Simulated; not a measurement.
# Infrared and Raman lines of CaC₂

CaC₂, tetragonal, space group I4/mmm (No. 139), a = 3.756 Å and c = 6.273 Å. The modes were computed with LDA by linear response (a plane-wave cutoff of 1007 eV and 8 × 8 × 8 k-points). Each line is drawn with a width of 10 cm⁻¹, chosen for the plot; the lines are those of transverse modes, and the longitudinal ones of polar modes lie higher.

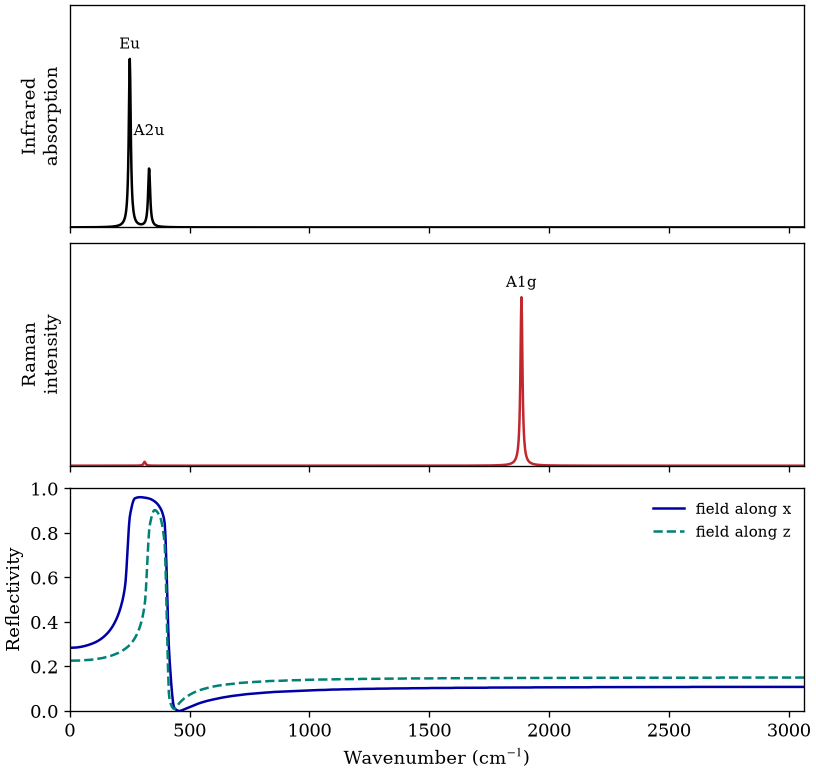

Of the 9 modes at the zone centre three are acoustic. The other 6 lie at four frequencies. In the infrared spectrum the Eu mode at 250.5 cm⁻¹ stands out. In the Raman spectrum the A1g mode at 1884.8 cm⁻¹ stands out. No mode appears in both spectra, as must be in a crystal with inversion symmetry. With the field along x more than 80 % of the light is reflected from about 245 to 395 cm⁻¹: the reststrahlen band. The reflectivity treats each mode as an oscillator whose damping is assumed to be 2 % of its frequency.

| frequency (cm⁻¹) | modes | symmetry | infrared (strongest = 100) | Raman (strongest = 100) |
| --- | --- | --- | --- | --- |
| 250.5 | 2 | Eu | 100 | 0 |
| 312.2 | 2 | Eg | 0 | 2.3 |
| 331.3 | 1 | A2u | 35 | 0 |
| 1884.8 | 1 | A1g | 0 | 100 |

The structure is taken as given: this run doesn't tell whether it is the form that the compound takes at room conditions.

Run time: 2.5 min on 8 threads of Arm Neoverse V2, shared host (DFPT phonons and Raman tensors, LDA, CaC2, 3 atoms, k-mesh 8×8×8, cutoff 1006.8 eV).
